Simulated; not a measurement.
# S vacancy in ZnS: how the atoms around it move

An S vacancy in ZnS, a crystal with space group F4̄3m: charge state +1, in a supercell of 53 atoms whose total spin moment was set to 1 μB. The atoms were relaxed with r²SCAN.

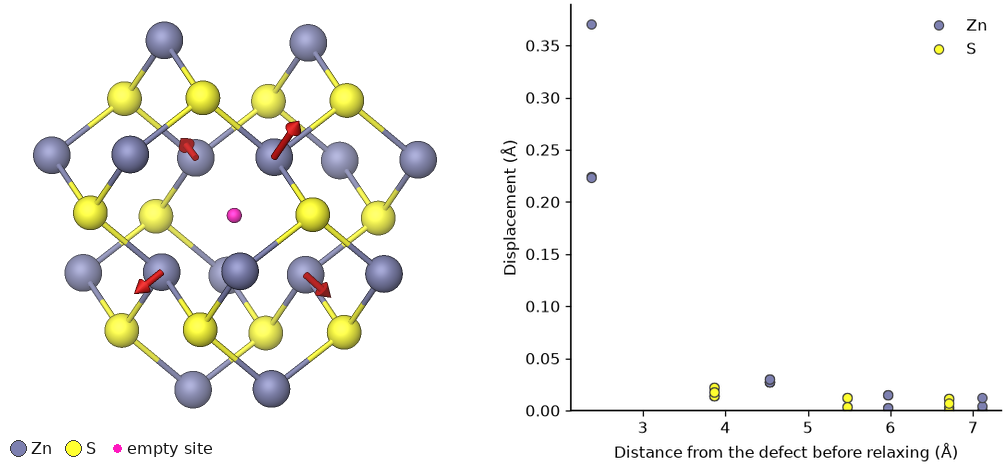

Left: the surroundings of the defect before relaxing, with arrows 4 times as long as the displacements. Right: how far each atom moves.

The nearest neighbours of the empty site are four Zn. Their distance from it grows from 2.37 to 2.63 Å on average. They don't all do so alike: afterwards they lie between 2.59 and 2.74 Å away. The largest displacement is 0.37 Å; beyond 5.8 Å, half the shortest distance between a defect and its periodic image, no atom moves by more than 0.02 Å.

Measured cost: 10 min on 4 threads of Arm Neoverse V2, shared host (relaxation of atoms, r2SCAN, spin-polarised, Zn27S26, 53 atoms, charge +1, k-mesh 1×1×1, cutoff 500 eV).
